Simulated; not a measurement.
**Bands, cutoff and cost in G0W0 for ZnIn2S4 (Fd-3m)**

Wanted: a G0W0 gap for ZnIn2S4 (Fd-3m) that is converged in bands and cutoff, or an estimate of the limit.

Main program and level: unnamed code; G0W0 on LDA, plane waves, PAW.

## Step 1: The structure

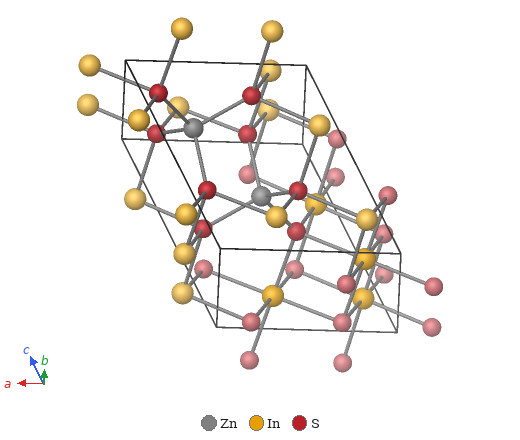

The starting structure, seen from a free direction (zinc grey, indium orange, sulfur red). Some periodic images of atoms are drawn too.

Geometry: measured cell, ions relaxed with LDA. The runs that relaxed it are not among those shown.

## Step 2: 777 empty bands, screening to 110 eV

Now the one-shot GW correction: screening in the RPA, then the self-energy of the levels asked for. This step takes hard PAW files.

The input, input.yaml:

```yaml
crystal:
  lattice:
    - [0.0, 5.295, 5.295]
    - [5.295, 0.0, 5.295]
    - [5.295, 5.295, 0.0]
  atoms:
    - { symbol: Zn, position: [0.5, 0.5, 0.5] }
    - { symbol: Zn, position: [0.75, 0.75, 0.75] }
    - { symbol: In, position: [0.125, 0.125, 0.125] }
    - { symbol: In, position: [0.625, 0.125, 0.125] }
    - { symbol: In, position: [0.125, 0.125, 0.625] }
    - { symbol: In, position: [0.125, 0.625, 0.125] }
    - { symbol: S, position: [0.3710358026, 0.3710358026, 0.3710358026] }
    - { symbol: S, position: [0.3631074078, 0.8789641974, 0.8789641974] }
    - { symbol: S, position: [0.3710358026, 0.3710358026, 0.8868925922] }
    - { symbol: S, position: [0.8789641974, 0.3631074078, 0.8789641974] }
    - { symbol: S, position: [0.8868925922, 0.3710358026, 0.3710358026] }
    - { symbol: S, position: [0.8789641974, 0.8789641974, 0.8789641974] }
    - { symbol: S, position: [0.3710358026, 0.8868925922, 0.3710358026] }
    - { symbol: S, position: [0.8789641974, 0.8789641974, 0.3631074078] }
kpoints:
  mp_grid: { grid: [4, 4, 4] }
hamiltonian:
  xc: lda
  pseudopotentials: { kind: paw, source: dft }
scf:
  occupations: { method: fixed }
gw:
  n_empty_bands: 777
  ecut_chi: 110.0
  qp_bands: [v4, c4]
  qp_kpoints: band_edges
  screening: { model: contour_deformation }
```

Started as:

```bash
$ dft run input.yaml --threads 16 --pin off --max-ram 82944MiB --backend cuda --events-out ev --progress --plain --runs-dir out --devices 1 --max-vram 78GiB
```

Numbers of over 12 decimals in the logs are rounded to 6 here.

The program printed:

```text
GPUs: using 1 of 1 available (devices: 1).
Engine: dft, aarch64-unknown-linux-gnu
Pseudopotentials: kind: paw
Pseudopotential: Zn, paw, valence charge 20, recommended cutoff 660 eV (normal), Zn.paw
Pseudopotential: In, paw, valence charge 21, recommended cutoff 710 eV (normal), In.paw
Pseudopotential: S, paw, valence charge 6, recommended cutoff 510 eV (normal), S.paw
Functional definition: SPW92
  exchange = slater_x
  correlation = pw_c
[...]
Crystal: 14 atoms, lattice volume = 296.912 Å³
Basis set: ecut = 710 eV, 12675 PW (Γ)
Bands: 104, of which v1, the nominal top of the filled ones, is band 86 counted from 1 (85 counted from 0)
Symmetry: 48 space group operations
Space group: Fd-3m (ITA 227), of the structure as read, at distance tolerance 6.7e-5 Å
k-points: 8 of 64
Non-local potential: Zn, projectors of the file, l = 0: 3, l = 1: 3, l = 2: 3, l = 3: 1
Non-local potential: In, projectors of the file, l = 0: 3, l = 1: 3, l = 2: 2, l = 3: 2
Non-local potential: S, projectors of the file, l = 0: 2, l = 1: 2, l = 2: 2
PAW form: soft (Blöchl's): semilocal exchange-correlation on the pseudo side does not see the compensation charge
PAW frozen core: Zn, regenerated for the run's functional, and the local potential with it (the file was generated under x = pbe(κ = 0.804, μ = 0.219515), c = pbe(β = 0.066725))
PAW frozen core: In, regenerated for the run's functional, and the local potential with it (the file was generated under x = pbe(κ = 0.804, μ = 0.219515), c = pbe(β = 0.066725))
PAW frozen core: S, regenerated for the run's functional, and the local potential with it (the file was generated under x = pbe(κ = 0.804, μ = 0.219515), c = pbe(β = 0.066725))
PAW one-centre angular grid: Zn, 590 points (default); XC on 64 Gauss nodes
PAW one-centre angular grid: In, 590 points (default); XC on 64 Gauss nodes
PAW one-centre angular grid: S, 110 points (default); XC on 64 Gauss nodes
Initial density: superposition of atomic densities (chi_scale 0.1, normalization cell, long waves kept (reshape's long-wave potential 0.01 eV rms))
Initial wavefunctions: pseudopotential atomic-orbital guess
[...]
Functional: x = slater, c = lda
SCF iter   1: F=—  HF=-57092.507985 eV  |F-HF|=—  |Δ(HF+E_count)|=         —  Δρ=4.17e-2  dr2=3.20e0  ethr=3.10e-3  ⟨swp⟩=5.0  Hψ=2603  notcnv=0  defer=106
preconditioner: auto → Resta (q_TF=auto, 2.491 Å⁻¹)  ε∞=4.2  [insulator: Δε(μ)=1.178 eV  Ē_g=13.416 eV  n_scr=64 (ndim 8)  ℏωp=24.0 eV  f_vac=0.024  ε∞_Penn≈4.2]
SCF iter   2: F=—  HF=-57091.717634 eV  |F-HF|=—  |Δ(HF+E_count)|=   7.90e-1  Δρ=1.77e-2  dr2=5.68e-1  ethr=1.86e-3  ⟨swp⟩=3.0  Hψ=1660  notcnv=0  defer=114
SCF iter   3: F=—  HF=-57091.573590 eV  |F-HF|=—  |Δ(HF+E_count)|=   1.44e-1  Δρ=1.02e-2  dr2=2.23e-1  ethr=3.31e-4  ⟨swp⟩=2.9  Hψ=1687  notcnv=0  defer=123
SCF iter   4: F=—  HF=-57091.523775 eV  |F-HF|=—  |Δ(HF+E_count)|=   4.98e-2  Δρ=2.84e-3  dr2=1.73e-2  ethr=1.30e-4  ⟨swp⟩=2.0  Hψ=1023  notcnv=0  defer=123
SCF iter   5: F=—  HF=-57091.522375 eV  |F-HF|=—  |Δ(HF+E_count)|=   1.40e-3  Δρ=6.01e-4  dr2=1.30e-3  ethr=1.00e-5  ⟨swp⟩=2.0  Hψ=1621  notcnv=0  defer=123
SCF iter   6: F=—  HF=-57091.522565 eV  |F-HF|=—  |Δ(HF+E_count)|=   1.89e-4  Δρ=1.47e-4  dr2=7.05e-5  ethr=7.53e-7  ⟨swp⟩=2.0  Hψ=829  notcnv=0  defer=121
SCF iter   7: F=—  HF=-57091.522596 eV  |F-HF|=—  |Δ(HF+E_count)|=   3.12e-5  Δρ=6.37e-5  dr2=1.01e-5  ethr=4.10e-8  ⟨swp⟩=2.0  Hψ=1229  notcnv=0  defer=107
SCF iter   8: F=—  HF=-57091.522596 eV  |F-HF|=—  |Δ(HF+E_count)|=   5.18e-7  Δρ=7.84e-6  dr2=3.26e-7  ethr=5.89e-9  ⟨swp⟩=2.0  Hψ=1060  notcnv=0  defer=107
SCF iter   9: F=-57091.522596 eV  HF=-57091.522596 eV  |F-HF|=2.61e-8  |Δ(HF+E_count)|=   1.14e-7  Δρ=4.75e-6  dr2=5.67e-8  ethr=5.81e-11  ⟨swp⟩=14.1  Hψ=3982  notcnv=0
SCF 1 converged in 9 iterations: F = -57091.522596 eV  dr2 = 5.67e-8
  greatest PAW one-centre occupation: 0.999 electrons in one spin orbital (limit 2), on the Zn atom at site 1 (counted from 0), in its partial waves of l = 0
[...]
NSCF: frozen V_eff on 8 k-points
[...]
SCF converged after 9 iterations
[...]
0    90      8.9890   -10.0682    -3.4090   -13.9963  0.7877     9.5112     9.5081  root
     1    83      7.0303   -18.9474     2.1704   -16.3705  0.7461     6.6207     6.6237  root
     1    84      7.1619   -18.5505     2.1554   -15.9857  0.7433     6.7493     6.7525  root
     1    85      7.3973   -19.3349     2.1189   -16.8195  0.7467     6.9980     7.0008  root
     1    86      7.3973   -19.3349     2.1189   -16.8195  0.7467     6.9980     7.0008  root
     1    87      9.3486   -10.1594    -3.6329   -14.3881  0.7855     9.9488     9.9443  root
     1    88      9.5515   -10.0692    -3.6372   -14.2744  0.7837    10.1237    10.1195  root
     1    89      9.5515   -10.0692    -3.6372   -14.2744  0.7837    10.1237    10.1195  root
     1    90      9.8109   -11.7296    -3.6338   -15.9926  0.7808    10.4453    10.4401  root
     2    83      6.9811   -19.1597     2.2140   -16.5334  0.7463     6.5656     6.5688  root
     2    84      6.9811   -19.1597     2.2140   -16.5334  0.7463     6.5656     6.5688  root
     2    85      7.4231   -19.4182     2.1114   -16.9119  0.7472     7.0255     7.0282  root
     2    86      7.4231   -19.4182     2.1114   -16.9119  0.7472     7.0255     7.0282  root
     2    87      9.8376   -10.2830    -3.8904   -14.8419  0.7804    10.5125    10.5060  root
     2    88     10.2423   -10.4304    -3.9524   -15.0318  0.7757    10.8981    10.8913  root
     2    89     10.2423   -10.4304    -3.9524   -15.0318  0.7757    10.8981    10.8913  root
     2    90     10.5694    -8.9892    -4.0862   -13.7200  0.7856    11.2207    11.2140  root
     3    83      6.9772   -19.0343     2.1715   -16.4534  0.7465     6.5646     6.5678  root
     3    84      6.9772   -19.0343     2.1715   -16.4534  0.7465     6.5646     6.5678  root
     3    85      7.3288   -18.8537     2.1241   -16.3266  0.7450     6.9229     6.9259  root
     3    86      7.3305   -19.3094     2.1678   -16.7357  0.7453     6.9217     6.9246  root
     3    87      9.4654    -9.8759    -3.6696   -14.1272  0.7864    10.0515    10.0472  root
     3    88      9.9053   -10.3820    -3.7185   -14.6864  0.7794    10.4962    10.4912  root
     3    89      9.9053   -10.3820    -3.7185   -14.6864  0.7794    10.4962    10.4912  root
[...]
7    83      6.6033   -18.7201     2.3043   -15.9996  0.7406     6.1834     6.1871  root
     7    84      6.6033   -18.7201     2.3043   -15.9996  0.7406     6.1834     6.1871  root
     7    85      7.1806   -19.1220     2.1779   -16.5330  0.7453     6.7663     6.7695  root
     7    86      7.1806   -19.1220     2.1779   -16.5330  0.7453     6.7663     6.7695  root
     7    87     10.7420   -10.9303    -4.1012   -15.7155  0.7661    11.4347    11.4259  root
     7    88     10.7420   -10.9303    -4.1012   -15.7155  0.7661    11.4347    11.4259  root
     7    89     10.9149   -11.4359    -4.1527   -16.2961  0.7675    11.6322    11.6223  root
     7    90     10.9149   -11.4359    -4.1527   -16.2961  0.7675    11.6322    11.6223  root
```

The job ended after 37 s (1 × NVIDIA GB200 (shared by 2 runs) with 16 threads of Arm Neoverse V2, shared host; peak memory 4.3 GiB; 89 s of CPU time).

In the SCF lines HF is the Harris–Foulkes energy and dr2 the Hartree energy of the density residual, in eV; the loop may stop once dr2 is under the threshold and the program's other checks hold. Hψ counts applications of the Hamiltonian.

This step gave:

```
bands summed                                 : 863
RPA ε∞ on this mesh (eigenvalues)            : 7.862, 7.862, 7.862
plane waves in the screening matrix          : 749
q-points in the mesh                         : 64
G0W0 gap on the mesh                         : 2.199 eV
k of the valence top                         : 0, 0.25, -0.25
k of the conduction bottom                   : 0, 0, 0
starting gap on the mesh                     : 1.113 eV
Z at the valence top                         : 0.7479
Z at the conduction bottom                   : 0.7908
least direct G0W0 gap on the computed points : 2.313 eV
```

The gap on the mesh goes from 1.11 eV to 2.20 eV, a correction of +1.09 eV. Between the two edge states, bare exchange in place of the xc potential would open the gap by 6.79 eV, and correlation takes back 5.71 eV.

## Step 3: 1494 empty bands, screening to 170 eV

Another rung: the empty bands reach about as high as the screening cutoff, so the two stay in balance.

Edit input.yaml of step 2 so:

```diff
@@ -28,4 +28,4 @@
 gw:
-  n_empty_bands: 777
-  ecut_chi: 110.0
+  n_empty_bands: 1494
+  ecut_chi: 170.0
   qp_bands: [v4, c4]
```

The program printed:

```text
GPUs: using 1 of 1 available (devices: 1).
[...]
Crystal: 14 atoms, lattice volume = 296.912 Å³
Basis set: ecut = 710 eV, 12675 PW (Γ)
Bands: 104, of which v1, the nominal top of the filled ones, is band 86 counted from 1 (85 counted from 0)
[... 1 set-up line as in the run before ...]
[...]
k-points: 8 of 64
[...]
SCF iter   1: F=—  HF=-57092.507985 eV  |F-HF|=—  |Δ(HF+E_count)|=         —  Δρ=4.17e-2  dr2=3.20e0  ethr=3.10e-3  ⟨swp⟩=5.0  Hψ=2603  notcnv=0  defer=106
[...]
SCF iter   9: F=-57091.522596 eV  HF=-57091.522596 eV  |F-HF|=2.61e-8  |Δ(HF+E_count)|=   1.14e-7  Δρ=4.75e-6  dr2=5.67e-8  ethr=5.81e-11  ⟨swp⟩=14.1  Hψ=3982  notcnv=0
SCF 1 converged in 9 iterations: F = -57091.522596 eV  dr2 = 5.67e-8
[...]
NSCF: frozen V_eff on 8 k-points
[...]
SCF converged after 9 iterations
[...]
0    90      8.9890   -10.0682    -3.5298   -13.9963  0.7868     9.3891     9.3873  root
     1    83      7.0303   -18.9474     2.0063   -16.3705  0.7448     6.4533     6.4597  root
     1    84      7.1619   -18.5505     1.9883   -15.9857  0.7420     6.5787     6.5854  root
     1    85      7.3973   -19.3349     1.9496   -16.8195  0.7453     6.8256     6.8315  root
     1    86      7.3973   -19.3349     1.9496   -16.8195  0.7453     6.8256     6.8315  root
     1    87      9.3486   -10.1594    -3.7729   -14.3881  0.7846     9.8068     9.8043  root
     1    88      9.5515   -10.0692    -3.7686   -14.2744  0.7828     9.9905     9.9881  root
     1    89      9.5515   -10.0692    -3.7686   -14.2744  0.7828     9.9905     9.9881  root
[...]
7    87     10.7420   -10.9303    -4.2657   -15.7155  0.7649    11.2662    11.2614  root
     7    88     10.7420   -10.9303    -4.2657   -15.7155  0.7649    11.2662    11.2614  root
     7    89     10.9149   -11.4359    -4.3196   -16.2961  0.7662    11.4609    11.4555  root
     7    90     10.9149   -11.4359    -4.3196   -16.2961  0.7662    11.4609    11.4555  root
```

Elapsed: 92 s, on 1 × NVIDIA GB200 (shared by 2 runs) with 16 threads; peak memory 8.3 GiB; 3.7 min of CPU time.

This step gave:

```
bands summed                                 : 1580
RPA ε∞ on this mesh (eigenvalues)            : 7.858, 7.858, 7.858
plane waves in the screening matrix          : 1459
q-points in the mesh                         : 64
G0W0 gap on the mesh                         : 2.192 eV
k of the valence top                         : 0, 0.25, -0.25
k of the conduction bottom                   : 0, 0, 0
starting gap on the mesh                     : 1.113 eV
Z at the valence top                         : 0.7465
Z at the conduction bottom                   : 0.7899
least direct G0W0 gap on the computed points : 2.308 eV
```

Against the run with 4×4×4 mesh, 777 empty bands, screening to 110 eV, hard PAW files, the gap moves by −0.007 eV.

## Step 4: 2991 empty bands, screening to 270 eV

Edit input.yaml of step 3 so:

```diff
@@ -28,4 +28,4 @@
 gw:
-  n_empty_bands: 1494
-  ecut_chi: 170.0
+  n_empty_bands: 2991
+  ecut_chi: 270.0
   qp_bands: [v4, c4]
```

The program printed:

```text
GPUs: using 1 of 1 available (devices: 1).
[...]
Crystal: 14 atoms, lattice volume = 296.912 Å³
Basis set: ecut = 710 eV, 12675 PW (Γ)
Bands: 104, of which v1, the nominal top of the filled ones, is band 86 counted from 1 (85 counted from 0)
[... 1 set-up line as in the run before ...]
[...]
k-points: 8 of 64
[...]
1    88      9.5515   -10.0692    -3.8497   -14.2744  0.7824     9.9085     9.9070  root
     1    89      9.5515   -10.0692    -3.8497   -14.2744  0.7824     9.9085     9.9070  root
[...]
7    87     10.7420   -10.9303    -4.3668   -15.7155  0.7644    11.1634    11.1604  root
     7    88     10.7420   -10.9303    -4.3668   -15.7155  0.7644    11.1634    11.1604  root
     7    89     10.9149   -11.4359    -4.4233   -16.2961  0.7657    11.3552    11.3518  root
     7    90     10.9149   -11.4359    -4.4233   -16.2961  0.7657    11.3552    11.3518  root
[key lines of the parts left out:]
SCF converged after 9 iterations
```

Elapsed: 6.4 min, on 1 × NVIDIA GB200 (shared by 2 runs) with 16 threads; peak memory 22 GiB; 13 min of CPU time.

Numbers from this step:

```
bands summed                                 : 3077
RPA ε∞ on this mesh (eigenvalues)            : 7.854, 7.854, 7.854
plane waves in the screening matrix          : 2975
G0W0 gap on the mesh                         : 2.193 eV
k of the valence top                         : 0, 0.25, -0.25
k of the conduction bottom                   : 0, 0, 0
starting gap on the mesh                     : 1.113 eV
least direct G0W0 gap on the computed points : 2.308 eV
```

Against the run with 4×4×4 mesh, 1494 empty bands, screening to 170 eV, hard PAW files, the gap moves by +0.001 eV.

## Step 5: Convergence and cost

Times are wall times on 1 × NVIDIA GB200 (shared by 2 runs) with 16 threads of Arm Neoverse V2, shared host, good to a factor of about two.

| mesh | files | frequency | bands summed | cutoff (eV) | start (eV) | G0W0 (eV) | time | host memory (GiB) |
| --- | --- | --- | --- | --- | --- | --- | --- | --- |
| 4×4×4 | hard PAW | contour deformation | 863 | 110 | 1.113 | 2.199 | 37 s | 4.3 |
| 4×4×4 | hard PAW | contour deformation | 1580 | 170 | 1.113 | 2.192 | 92 s | 8.3 |
| 4×4×4 | hard PAW | contour deformation | 3077 | 270 | 1.113 | 2.193 | 6.4 min | 22 |

The parts of the quasiparticle energy at the two band edges (eV; QP = start + Σx + Σc − Vxc):

| run | edge | start | Σx | Σc | Vxc | Z | QP |
| --- | --- | --- | --- | --- | --- | --- | --- |
| 863 bands | valence top | 7.46 | -19.45 | 2.09 | -16.97 | 0.75 | 7.07 |
| 863 bands | conduction bottom | 8.57 | -11.58 | -3.61 | -15.89 | 0.79 | 9.27 |
| 1580 bands | valence top | 7.46 | -19.45 | 1.92 | -16.97 | 0.75 | 6.90 |
| 1580 bands | conduction bottom | 8.57 | -11.58 | -3.79 | -15.89 | 0.79 | 9.09 |
| 3077 bands | valence top | 7.46 | -19.45 | 1.82 | -16.97 | 0.75 | 6.79 |
| 3077 bands | conduction bottom | 8.57 | -11.58 | -3.89 | -15.89 | 0.79 | 8.99 |

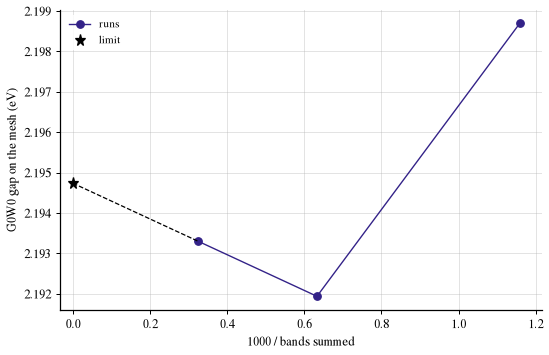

The gap against one over the number of bands; the dashed line carries the two highest rungs to the limit.

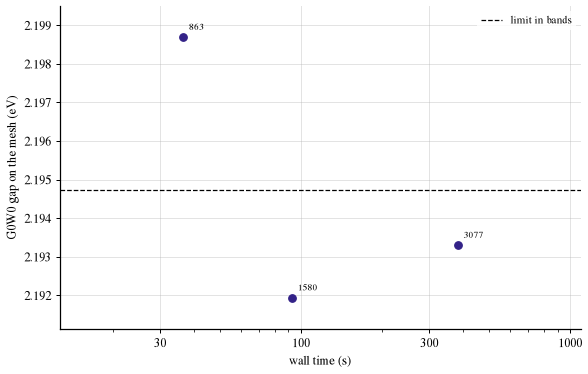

Result against wall time.

## Step 6: Outcome

```yaml
863_bands_110_ev: 2.199 eV
1580_bands_170_ev: 2.192 eV
3077_bands_270_ev: 2.193 eV
estimated_limit_in_bands_and_cutoff: 2.19 eV
mesh_and_start: 4×4×4, LDA
```

A line in one over the bands through the two highest rungs gives 2.19 eV, +0.001 eV from the top rung; the pair below gives 2.18 eV, so the series converges faster than that law. The rungs stand 0.00 eV (863 bands), 0.00 eV (1580 bands) and 0.00 eV (3077 bands) from it. From 863 to 3077 bands the gap moves by −0.01 eV while the time grows 10-fold. Σc changes by −0.27 eV at the valence top and −0.28 eV at the conduction bottom, so the levels themselves move more than the gap between them. Gaps are over the mesh's points; an edge off the mesh would be missed. The many-body steps are scalar-relativistic: spin-orbit coupling is not in them.

[Paths, hosts, dates, memory and timing lines, banners, echoed tables and standing remarks are left out of the program output.]

[Logs are printed without paths, hosts, clocks, repeated set-up lines and the standing remarks that a program may print on its own settings, such as how far it seeks lower states.]

[Runs of the session that timed out or met a known fault of the program may be left out.]

[Cells called generated may have been cut or substituted from an entry of the Crystallography Open Database or the Materials Project.]

[Hosts, paths, dates, database ids (printed as entryN), source tags and the programs' standing remarks are cut or masked in the printed files.]
